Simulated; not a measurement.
The calculation's input:

```
crystal:
  lattice:
    - [2.7749349731, 0.0, 0.0]
    - [-1.3874674866, 2.4031641806, 0.0]
    - [0.0, 0.0, 9.1065785902]
  atoms:
    - { symbol: Al, position: [0.0, 0.0, 0.0] }
    - { symbol: Al, position: [0.3333333333, 0.6666666667, 0.25] }
    - { symbol: Al, position: [0.0, 0.0, 0.5] }
    - { symbol: Al, position: [0.6666666667, 0.3333333333, 0.75] }
basis:
  ecutwfc: 420
kpoints:
  mp_grid: { grid: [18, 18, 6] }
hamiltonian:
  xc: lda
  pseudopotentials: { kind: paw, paw: { folder: soft_1 } }
  dispersion: d3bj
scf:
  occupations: { method: gaussian, width: 0.15 }
output:
  forces: true
  stress: true
  eigenvalues: true
  write_density: true
  write_potential: true
  elf: true
  volumetric_format: npy
```

Command:

```sh
dft run input.yaml --threads 4 --pin off --max-ram 8192MiB --backend cpu --events-out ev --progress --plain --runs-dir out
```

Below, planes, directions and counts refer to the conventional cell (a = 2.77 Å, b = 2.77 Å, c = 9.11 Å, α = 90.00°, β = 90.00°, γ = 120.00°).

Space group P6₃/mmc; a structure from a database of computed crystals, not necessarily the ambient phase; PAW files of the earlier set (soft_1).

All numbers below come from DFT LDA+D3(BJ), scalar-relativistic, plane waves, PAW.

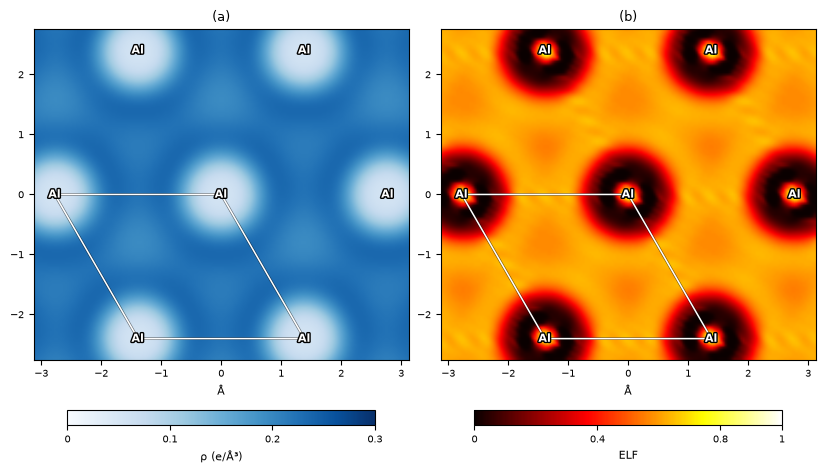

Al. (a) valence pseudo-density; (b) electron localisation function on the (001) plane of the conventional cell.

In a PAW calculation such maps are meaningful between the atoms, not at the nuclei.

### Describe what can be read from this map.

The plane passes through Al nuclei.
Al–Al (2.77 Å): ρ is about 0.22 e/Å³ halfway; the ELF peaks at about 0.65 between the atoms.
Between the atoms the lowest density in this plane is 0.2 e/Å³.

### Does the calculation make it a metal, or give it a gap?

It is gapless in this calculation (a metal or semimetal).

Timing: the LDA+D3(BJ) single point behind this (4 atoms in its input) took 2.8 s of wall time on 4 threads of Arm Neoverse V1, with a peak memory of 0.41 GiB. The host was shared with other jobs. The program was a development build.
